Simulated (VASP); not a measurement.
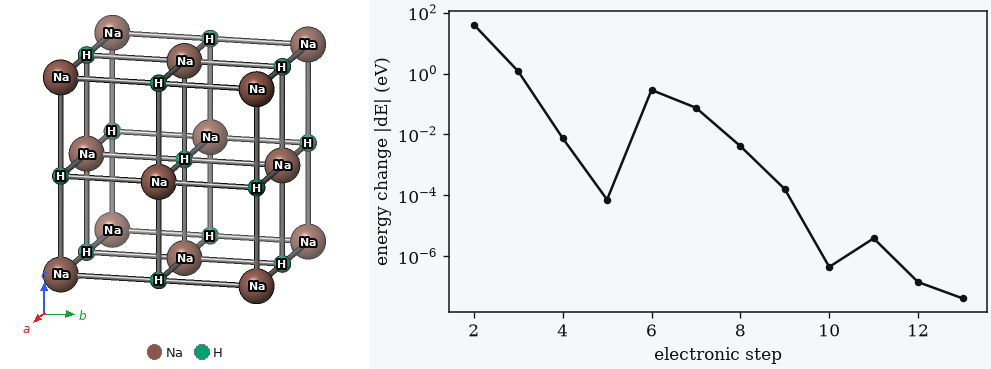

Beside the plot: the structure in its conventional cell.

The plot shows the electronic steps of a calculation: energy change |dE|.

NaH (2 atoms in the cell), run with VASP.

INCAR
```
ENCUT = 520.000000
SIGMA = 0.010000
EDIFF = 1.00e-07
ALGO = Normal
PREC = Accurate
IBRION = -1
ISIF = 2
ISMEAR = 0
NBANDS = 11
NELM = 120
NSW = 0
LASPH = .TRUE.
LCHARG = .FALSE.
LWAVE = .FALSE.
LREAL = .FALSE.
GGA = AM
```

KPOINTS
```
KPOINTS created by Atomic Simulation Environment
0
Gamma
10 10 10
0 0 0
```

POSCAR
```
Na H
 1.0000000000000000
     0.0000000000000000    2.3975116422297216    2.3975116422297216
     2.3975116422297216   -0.0000000000000000    2.3975116422297216
     2.3975116422297216    2.3975116422297216   -0.0000000000000000
 Na  H
   1   1
Cartesian
 -0.0000000000000000  0.0000000000000000  0.0000000000000000
  2.3975116422297216  2.3975116422297216  2.3975116422297216
```

### How did this run end?

Converged, in 13 steps. The energy change falls unevenly and jumps up by a factor of two or more twice on the way down, most sharply at step 6 (by about 4 orders of magnitude). The jump at step 6 comes where the charge density, held fixed for the first 5 steps, starts to be updated.

The VASP run behind this (2 atoms in its input) needed 13 s on one MPI rank of Intel Xeon Platinum 8488C. Command: `mpirun -np 1 vasp_std`. The host was shared with other jobs, which can slow a run.
